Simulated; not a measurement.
# SiN (doublet): one geometry, many settings at distance Si1–N2 = 3.370 Å

Aim: run SiN (doublet) at one geometry under a spread of methods and options, and see what each costs and gives.

Method: the settings change from run to run; program: unnamed code, Gaussian basis.

27 further runs of the same task are left out: 6 for a known fault of the program, 12 that didn't finish, 9 set aside as unsound or not needed.

## Step 1: What is computed

The geometry derives from a PBE0/def2-TZVP stationary point (not a proven minimum). One bond is set to the value named and the two fragments are kept rigid.

2 atoms, charge 0, spin multiplicity 2.

Atoms are counted from 1 here; the program's logs count them from 0.

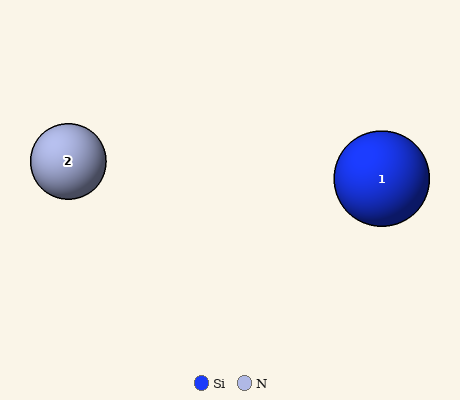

The geometry (silicon blue, nitrogen light blue); atoms are numbered from 1 in the order of the file.

As a file:

```xyz
2

Si    0.00000    0.00000    0.00000
N     0.00000    0.00000    3.37000
```

## Step 2: BCCD on UHF/6-31G

in.yaml

```yaml
crystal:
  periodic: [false, false, false]
  atoms:
    - {symbol: Si, position_ang: [0.000000, 0.000000, 0.000000]}
    - {symbol: N, position_ang: [0.000000, 0.000000, 3.370000]}
basis:
  gaussian: {orbitals: 6-31G}
magnetization: {spin_polarized: true, initial_magnetization: 1}
correlation: {method: bccd, electrons: outside_noble_gas, diis_vectors: 12}
```

Command:

```bash
$ dft run in.yaml --threads 1 --pin off --events-out ev --progress --plain --max-ram 2393MiB
```

What it wrote (excerpt; [...] marks lines left out):

```text
Functional definition: HF
  name "HF"
  cite "Fock, Z. Phys. 61, 126 (1930) doi:10.1007/BF01340294"
  parent pbe
[...]
272 factors; integrals over basis functions are off by at most 1.7e-4 eV
[...]
mean field -9339.31597059 eV, -343.2135315034 hartree, gradient 1.1e-6 eV, S^2 2.751643; 20 other end points of the search recorded, 0 dependent functions left out
determinant -9339.31597059 eV, -343.2135315034 hartree, with singles and doubles -9340.90404517 eV, -343.2718921677 hartree
determinant -9339.28864726 eV, -343.2125273894 hartree, with singles and doubles -9340.90633182 eV, -343.2719762005 hartree
determinant -9337.35388273 eV, -343.1414261044 hartree, with singles and doubles -9339.78216833 eV, -343.2306639545 hartree
determinant -9337.31345123 eV, -343.1399402742 hartree, with singles and doubles -9340.09132752 eV, -343.2420253451 hartree
determinant -9337.31196974 eV, -343.1398858305 hartree, with singles and doubles -9339.63674799 eV, -343.2253198553 hartree
determinant -9337.14776402 eV, -343.1338513816 hartree, with singles and doubles -9338.06678625 eV, -343.1676248258 hartree
determinant -9336.84012422 eV, -343.1225458275 hartree, with singles and doubles -9339.50454194 eV, -343.2204613728 hartree
determinant -9336.80088874 eV, -343.1211039502 hartree, with singles and doubles -9339.59499148 eV, -343.2237853320 hartree
[...]
determinant -9337.31345123 eV, -343.1399402742 hartree, with singles and doubles -9340.52081542 eV, -343.2578087343 hartree
determinant -9337.31196974 eV, -343.1398858305 hartree, with singles and doubles -9340.57239580 eV, -343.2597042783 hartree
determinant -9337.14776402 eV, -343.1338513816 hartree, with singles and doubles -9337.78301569 eV, -343.1571964499 hartree
determinant -9336.84012422 eV, -343.1225458275 hartree, with no singles and doubles
determinant -9336.80088874 eV, -343.1211039502 hartree, with no singles and doubles
determinant -9336.79121072 eV, -343.1207482894 hartree, with no singles and doubles
determinant -9336.79061825 eV, -343.1207265167 hartree, with singles and doubles -9340.46882751 eV, -343.2558982137 hartree
determinant -9336.78881435 eV, -343.1206602245 hartree, with no singles and doubles
determinant -9336.76442471 eV, -343.1197639217 hartree, with singles and doubles -9340.48271049 eV, -343.2564084040 hartree
determinant -9336.60889265 eV, -343.1140482241 hartree, with no singles and doubles
determinant -9336.59776596 eV, -343.1136393259 hartree, with no singles and doubles
determinant -9336.58184279 eV, -343.1130541599 hartree, with no singles and doubles
6 core orbitals not correlated: weight in the atoms' cores, before any rotation towards them, 1.000 or more for the frozen orbitals, at most 0.000 for the correlated occupied ones
reference -9339.31597059 eV, -343.2135315034 hartree; 5, 4 occupied and 11, 12 virtual orbitals, 272 factors
second order -1.14299018 eV of doubles, -0.00000000 eV of singles
cycle   1  -1.58712294 eV  change    9.1e-4 eV  update   1.6e-3
[...]
cycle   6  -1.58659536 eV  change   -2.1e-7 eV  update   8.3e-6
Total energy: -9340.90256595 eV, -343.2718378076 hartree
```

Wall time 7.5 s (1 thread of Arm Neoverse V2, shared host).

From the report: ⟨S²⟩ of the determinant 2.752 (pure doublet: 0.75); correlation -1.5866 eV; largest double amplitude 0.11. The determinant is far from a pure spin state, so its energy mixes those of several spin states (harmless only where they are near-degenerate, as at dissociation).

## Step 3: NEVPT4(SD)(3,7)/6-31G

in.yaml

```yaml
crystal:
  periodic: [false, false, false]
  atoms:
    - {symbol: Si, position_ang: [0.000000, 0.000000, 0.000000]}
    - {symbol: N, position_ang: [0.000000, 0.000000, 3.370000]}
basis:
  gaussian: {orbitals: 6-31G}
magnetization: {spin_polarized: false, initial_magnetization: 1}
correlation: {method: fic_nevpt4_sd, electrons: outside_noble_gas, active_space: {window: {electrons: 3, orbitals: 7}, states: [{multiplicity: 2, weights: [0.5, 1]}], root: 0}}
```

Launched as before.

What it wrote (excerpt; [...] marks lines left out):

```text
Functional definition: HF
  name "HF"
  cite "Fock, Z. Phys. 61, 126 (1930) doi:10.1007/BF01340294"
  parent pbe
[...]
443 factors; integrals over basis functions are off by at most 4.6e-8 eV
[...]
mean field -9334.08323896 eV, -343.0212321630 hartree, gradient 9.6e-7 eV, S^2 0.750000; 24 other end points of the search recorded, 0 dependent functions left out
reference -9334.08323896 eV, -343.0212321630 hartree; 11, 10 occupied and 11, 12 virtual orbitals, 443 factors
state -9335.68609114 eV, -343.0801358942 hartree
state -9335.68609114 eV, -343.0801358942 hartree
state -9335.68609114 eV, -343.0801358942 hartree; corrected -9339.71123003 eV, -343.2280570200 hartree
state -9335.68609114 eV, -343.0801358942 hartree; corrected -9339.71123003 eV, -343.2280570200 hartree
state -9335.58801674 eV, -343.0765317265 hartree
state -9335.54555211 eV, -343.0749711800 hartree
state -9335.58801674 eV, -343.0765317265 hartree; corrected -9337.74633614 eV, -343.1558485012 hartree
state -9335.54555211 eV, -343.0749711800 hartree; corrected -9337.69699411 eV, -343.1540352153 hartree
state -9335.68609114 eV, -343.0801358942 hartree; corrected -9339.71123003 eV, -343.2280570200 hartree
state -9335.68609114 eV, -343.0801358942 hartree; corrected -9339.71123003 eV, -343.2280570200 hartree
[...]
the orbitals are reached from a further start. From the first start the search ends at -9335.55653820 eV, -343.0753749112 hartree
an earlier search ended where averaged states of different weights were degenerate, so these states were given the mean of their weights and the orbitals were optimised with it
WARN: 1 active orbitals are nearly empty or full. The corrections depend on them more than the energy does, and are more stable in an active space without them
Total energy: -9339.71123003 eV, -343.2280570200 hartree
```

Run time: 10 s. Hardware: 1 thread of Arm Neoverse V2, shared host.

From the report: 48 determinants; active occupations (of the averaged states) 1.00, 1.00, 0.50, 0.50, 0.00, 0.00, 0.00. The report marks this result as in doubt.

## Step 4: MRCISD+Q(relaxed)(1,9)/6-31G

in.yaml

```yaml
crystal:
  periodic: [false, false, false]
  atoms:
    - {symbol: Si, position_ang: [0.000000, 0.000000, 0.000000]}
    - {symbol: N, position_ang: [0.000000, 0.000000, 3.370000]}
basis:
  gaussian: {orbitals: 6-31G}
magnetization: {spin_polarized: false, initial_magnetization: 1}
correlation: {method: fic_mrcisd_q_relaxed, electrons: all, active_space: {window: {electrons: 1, orbitals: 9}}}
accuracy: high
scf: {lower_state_search: light}
```

Launched as before.

What it wrote:

```text
Functional definition: HF
  name "HF"
  cite "Fock, Z. Phys. 61, 126 (1930) doi:10.1007/BF01340294"
  parent pbe
  exchange = exact_x
  correlation = 0
444 factors; integrals over basis functions are off by at most 3.3e-9 eV
mean field evaluation 1: about -9313.9941 eV, gradient 4.9e1 eV
mean field evaluation 2: about -9314.0045 eV, gradient 4.9e1 eV
mean field evaluation 4: about -9331.9442 eV, gradient 1.2e1 eV
mean field evaluation 8: about -9332.7512 eV, gradient 2.5e0 eV
mean field evaluation 16: about -9332.7982 eV, gradient 2.9e-7 eV
mean field evaluation 32: about -9333.9756 eV, gradient 9.4e-1 eV
mean field evaluation 64: about -9333.7621 eV, gradient 5.3e-6 eV
mean field evaluation 96: about -9332.7982 eV, gradient 1.6e-8 eV
mean field evaluation 128: about -9334.0832 eV, gradient 1.4e-3 eV
mean field evaluation 160: about -9333.9216 eV, gradient 3.6e-6 eV
mean field evaluation 192: about -9333.9314 eV, gradient 1.5e-1 eV
mean field evaluation 224: about -9333.7823 eV, gradient 2.2e-1 eV
mean field evaluation 256: about -9333.8915 eV, gradient 5.1e-1 eV
mean field evaluation 288: about -9333.9073 eV, gradient 3.0e0 eV
mean field evaluation 320: about -9334.0816 eV, gradient 2.0e-1 eV
mean field evaluation 352: about -9333.9969 eV, gradient 1.1e-1 eV
mean field evaluation 384: about -9333.1622 eV, gradient 9.7e0 eV
mean field evaluation 416: about -9333.7564 eV, gradient 7.0e-1 eV
mean field evaluation 448: about -9333.9220 eV, gradient 1.6e0 eV
mean field evaluation 480: about -9313.9951 eV, gradient 4.9e1 eV
mean field -9334.08323899 eV, -343.0212321639 hartree, gradient 2.8e-8 eV, S^2 0.750000; 24 other end points of the search recorded, 0 dependent functions left out
[... 1 line left out ...]
state -9334.08323899 eV, -343.0212321639 hartree
contracted CI cycle   1: correlation 0.00000000 eV, 0.0000000000 hartree, residual 1.27e1 eV
contracted CI cycle   2: correlation -2.45302657 eV, -0.0901470639 hartree, residual 3.76e0 eV
contracted CI cycle   3: correlation -2.72748159 eV, -0.1002330995 hartree, residual 1.36e0 eV
contracted CI cycle   4: correlation -2.76877930 eV, -0.1017507626 hartree, residual 6.94e-1 eV
contracted CI cycle   5: correlation -2.79675352 eV, -0.1027787962 hartree, residual 9.11e-1 eV
contracted CI cycle   6: correlation -2.85919409 eV, -0.1050734446 hartree, residual 1.35e0 eV
contracted CI cycle   7: correlation -3.03020683 eV, -0.1113580470 hartree, residual 2.41e0 eV
contracted CI cycle   8: correlation -2.62936772 eV, -0.0966274816 hartree, residual 2.40e0 eV
contracted CI cycle   9: correlation -2.71585153 eV, -0.0998057028 hartree, residual 8.73e-1 eV
contracted CI cycle  10: correlation -2.74072400 eV, -0.1007197493 hartree, residual 6.79e-1 eV
contracted CI cycle  11: correlation -2.76016852 eV, -0.1014343222 hartree, residual 6.73e-1 eV
contracted CI cycle  12: correlation -2.77315766 eV, -0.1019116645 hartree, residual 4.29e-1 eV
contracted CI cycle  13: correlation -2.78312610 eV, -0.1022779975 hartree, residual 5.28e-1 eV
contracted CI cycle  14: correlation -2.80513553 eV, -0.1030868292 hartree, residual 1.02e0 eV
contracted CI cycle  15: correlation -2.69219955 eV, -0.0989365087 hartree, residual 2.03e0 eV
contracted CI cycle  16: correlation -2.75143542 eV, -0.1011133866 hartree, residual 7.72e-1 eV
contracted CI cycle  17: correlation -2.76284782 eV, -0.1015327846 hartree, residual 3.14e-1 eV
contracted CI cycle  18: correlation -2.76622721 eV, -0.1016569750 hartree, residual 2.47e-1 eV
contracted CI cycle  19: correlation -2.76854374 eV, -0.1017421057 hartree, residual 2.26e-1 eV
contracted CI cycle  20: correlation -2.77111358 eV, -0.1018365457 hartree, residual 2.41e-1 eV
contracted CI cycle  21: correlation -2.77429055 eV, -0.1019532972 hartree, residual 3.60e-1 eV
contracted CI cycle  22: correlation -2.80586396 eV, -0.1031135986 hartree, residual 2.07e0 eV
contracted CI cycle  23: correlation -2.76315974 eV, -0.1015442476 hartree, residual 4.43e-1 eV
[... 297 lines left out ...]
contracted CI cycle 166: correlation -2.67102754 eV, -0.0981584517 hartree, residual 1.57e-7 eV
contracted CI cycle 167: correlation -2.67102754 eV, -0.0981584517 hartree, residual 1.20e-7 eV
contracted CI cycle 168: correlation -2.67102754 eV, -0.0981584517 hartree, residual 1.54e-7 eV
contracted CI cycle 169: correlation -2.67102754 eV, -0.0981584517 hartree, residual 3.70e-7 eV
contracted CI cycle 170: correlation -2.67102754 eV, -0.0981584517 hartree, residual 6.95e-7 eV
contracted CI cycle 171: correlation -2.67102754 eV, -0.0981584517 hartree, residual 1.94e-7 eV
state -9333.98000552 eV, -343.0174384040 hartree; corrected -9337.03772558 eV, -343.1298075436 hartree
state -9334.08323899 eV, -343.0212321639 hartree; corrected -9337.22446814 eV, -343.1366702060 hartree
state -9332.79823454 eV, -342.9740091215 hartree
contracted CI cycle   1: correlation 0.00000000 eV, 0.0000000000 hartree, residual 1.46e1 eV
contracted CI cycle   2: correlation -3.63430108 eV, -0.1335581011 hartree, residual 4.23e0 eV
contracted CI cycle   3: correlation -4.23132291 eV, -0.1554982490 hartree, residual 2.03e0 eV
contracted CI cycle   4: correlation -4.33377415 eV, -0.1592632626 hartree, residual 9.55e-1 eV
contracted CI cycle   5: correlation -4.36504443 eV, -0.1604124242 hartree, residual 5.94e-1 eV
contracted CI cycle   6: correlation -4.37355443 eV, -0.1607251608 hartree, residual 3.22e-1 eV
contracted CI cycle   7: correlation -4.37690155 eV, -0.1608481651 hartree, residual 2.22e-1 eV
contracted CI cycle   8: correlation -4.37914513 eV, -0.1609306153 hartree, residual 2.10e-1 eV
contracted CI cycle   9: correlation -4.38141695 eV, -0.1610141031 hartree, residual 1.56e-1 eV
contracted CI cycle  10: correlation -4.38202463 eV, -0.1610364350 hartree, residual 6.19e-2 eV
contracted CI cycle  11: correlation -4.38213247 eV, -0.1610403978 hartree, residual 3.39e-2 eV
contracted CI cycle  12: correlation -4.38217375 eV, -0.1610419148 hartree, residual 2.39e-2 eV
contracted CI cycle  13: correlation -4.38219041 eV, -0.1610425270 hartree, residual 1.46e-2 eV
contracted CI cycle  14: correlation -4.38219583 eV, -0.1610427265 hartree, residual 7.61e-3 eV
contracted CI cycle  15: correlation -4.38219773 eV, -0.1610427962 hartree, residual 4.44e-3 eV
contracted CI cycle  16: correlation -4.38219826 eV, -0.1610428158 hartree, residual 2.36e-3 eV
contracted CI cycle  17: correlation -4.38219846 eV, -0.1610428231 hartree, residual 1.63e-3 eV
contracted CI cycle  18: correlation -4.38219858 eV, -0.1610428273 hartree, residual 1.35e-3 eV
contracted CI cycle  19: correlation -4.38219864 eV, -0.1610428297 hartree, residual 8.92e-4 eV
contracted CI cycle  20: correlation -4.38219866 eV, -0.1610428306 hartree, residual 4.76e-4 eV
contracted CI cycle  21: correlation -4.38219867 eV, -0.1610428307 hartree, residual 2.24e-4 eV
contracted CI cycle  22: correlation -4.38219867 eV, -0.1610428308 hartree, residual 1.47e-4 eV
contracted CI cycle  23: correlation -4.38219867 eV, -0.1610428308 hartree, residual 9.06e-5 eV
contracted CI cycle  24: correlation -4.38219867 eV, -0.1610428308 hartree, residual 5.40e-5 eV
contracted CI cycle  25: correlation -4.38219867 eV, -0.1610428308 hartree, residual 3.71e-5 eV
contracted CI cycle  26: correlation -4.38219867 eV, -0.1610428308 hartree, residual 1.97e-5 eV
contracted CI cycle  27: correlation -4.38219867 eV, -0.1610428308 hartree, residual 8.75e-6 eV
contracted CI cycle  28: correlation -4.38219867 eV, -0.1610428308 hartree, residual 5.19e-6 eV
contracted CI cycle  29: correlation -4.38219867 eV, -0.1610428308 hartree, residual 3.73e-6 eV
contracted CI cycle  30: correlation -4.38219867 eV, -0.1610428308 hartree, residual 2.29e-6 eV
contracted CI cycle  31: correlation -4.38219867 eV, -0.1610428308 hartree, residual 1.10e-6 eV
contracted CI cycle  32: correlation -4.38219867 eV, -0.1610428308 hartree, residual 7.88e-7 eV
contracted CI cycle  33: correlation -4.38219867 eV, -0.1610428308 hartree, residual 5.37e-7 eV
contracted CI cycle  34: correlation -4.38219867 eV, -0.1610428308 hartree, residual 5.22e-7 eV
contracted CI cycle  35: correlation -4.38219867 eV, -0.1610428308 hartree, residual 3.24e-7 eV
state -9332.79823454 eV, -342.9740091215 hartree; corrected -9338.44532031 eV, -343.1815356958 hartree
state -9332.79823454 eV, -342.9740091215 hartree; corrected -9338.44532031 eV, -343.1815356958 hartree
the orbitals are reached from a further start. From the first start the search ends at -9334.08323899 eV, -343.0212321639 hartree
WARN: 8 active orbitals are nearly empty or full. The corrections depend on them more than the energy does, and are more stable in an active space without them
WARN: the results are in doubt because another end's mean lies 1.285 eV lower, and its corrected mean 1.221 eV higher
Total energy: -9338.44532031 eV, -343.1815356958 hartree
In doubt: another end's mean lies 1.285 eV lower, and its corrected mean 1.221 eV higher
```

It took 40 s on 1 thread of Arm Neoverse V2, shared host; peak memory 0.32 GiB.

From the report: 4 determinants; active occupations 1.00, 0.00, 0.00, 0.00, 0.00, 0.00, 0.00, 0.00, 0.00. Mind the lines of doubt at the end of the log.

## Step 5: NEVPT4(SD)(3,7)/6-31G

in.yaml

```yaml
crystal:
  periodic: [false, false, false]
  atoms:
    - {symbol: Si, position_ang: [0.000000, 0.000000, 0.000000]}
    - {symbol: N, position_ang: [0.000000, 0.000000, 3.370000]}
basis:
  gaussian: {orbitals: 6-31G, fitting: {mean_field: def2-universal-jkfit}, point_charges: [{charge: 1.00, position_ang: [2.729, 0.954, -0.550]}]}
magnetization: {spin_polarized: false, initial_magnetization: 1}
correlation: {method: fic_nevpt4_sd, electrons: all, active_space: {window: {electrons: 3, orbitals: 7}}}
accuracy: high
```

Same command.

What it wrote (excerpt; [...] marks lines left out):

```text
Functional definition: HF
  name "HF"
  cite "Fock, Z. Phys. 61, 126 (1930) doi:10.1007/BF01340294"
  parent pbe
[...]
205 factors; integrals over basis functions are off by at most 1.7e-3 eV
[...]
mean field -9335.36587496 eV, -343.0683681664 hartree, gradient 8.8e-9 eV, S^2 0.750000; 25 other end points of the search recorded, 0 dependent functions left out
reference -9335.36587496 eV, -343.0683681664 hartree; 11, 10 occupied and 11, 12 virtual orbitals, 205 factors
state -9336.25723890 eV, -343.1011251871 hartree
state -9336.25723890 eV, -343.1011251871 hartree; corrected -9338.46242460 eV, -343.1821642670 hartree
state -9336.13518594 eV, -343.0966398236 hartree
state -9336.13518594 eV, -343.0966398236 hartree; corrected -9338.37992108 eV, -343.1791323183 hartree
state -9336.25723890 eV, -343.1011251871 hartree; corrected -9338.46242460 eV, -343.1821642670 hartree
WARN: 1 active orbitals are nearly empty or full. The corrections depend on them more than the energy does, and are more stable in an active space without them
Total energy: -9338.46242460 eV, -343.1821642670 hartree
```

It took 4.5 s on 1 thread of Arm Neoverse V2, shared host.

From the report: 147 determinants; active occupations 1.07, 1.00, 0.92, 0.00, 0.00, 0.00, 0.00. The report marks this result as in doubt.

## Step 6: MP2 on ROHF/6-31G

in.yaml

```yaml
crystal:
  periodic: [false, false, false]
  atoms:
    - {symbol: Si, position_ang: [0.000000, 0.000000, 0.000000]}
    - {symbol: N, position_ang: [0.000000, 0.000000, 3.370000]}
basis:
  gaussian: {orbitals: 6-31G, fitting: {mean_field: def2-universal-jkfit}}
magnetization: {spin_polarized: false, initial_magnetization: 1}
correlation: {method: mp2, electrons: outside_noble_gas}
output: {forces: true}
```

Same command.

What it wrote (excerpt; [...] marks lines left out):

```text
Functional definition: HF
  name "HF"
  cite "Fock, Z. Phys. 61, 126 (1930) doi:10.1007/BF01340294"
  parent pbe
[...]
205 factors; integrals over basis functions are off by at most 1.7e-3 eV
[...]
mean field -9334.08227844 eV, -343.0211968644 hartree, gradient 6.7e-7 eV, S^2 0.750000; 24 other end points of the search recorded, 0 dependent functions left out
unrestricted determinant -9339.31558024 eV, -343.2135171583 hartree, S^2 2.7516
6 core orbitals not correlated: weight in the atoms' cores, before any rotation towards them, 1.000 or more for the frozen orbitals, at most 0.000 for the correlated occupied ones
reference -9334.08227844 eV, -343.0211968644 hartree; 5, 4 occupied and 11, 12 virtual orbitals, 205 factors
second order -1.93908006 eV of doubles, -0.00826040 eV of singles
[...]
WARN: the method's energy lies above the unrestricted determinant's, so it is not that of the lowest state
Total energy: -9336.02961890 eV, -343.0927603063 hartree
Atom 0 at     0.000000     0.000000     0.000000 Å, force     0.000000    -0.000000     0.759122 eV/Å
Atom 1 at     0.000000     0.000000     3.370000 Å, force    -0.000000     0.000000    -0.759122 eV/Å
Dipole moment:     0.000000    -0.000000    -0.485458 e Å
```

Run time: 0.63 s. Hardware: 1 thread of Arm Neoverse V2, shared host.

The report marks this result as in doubt.

[end of part 1 of 2]
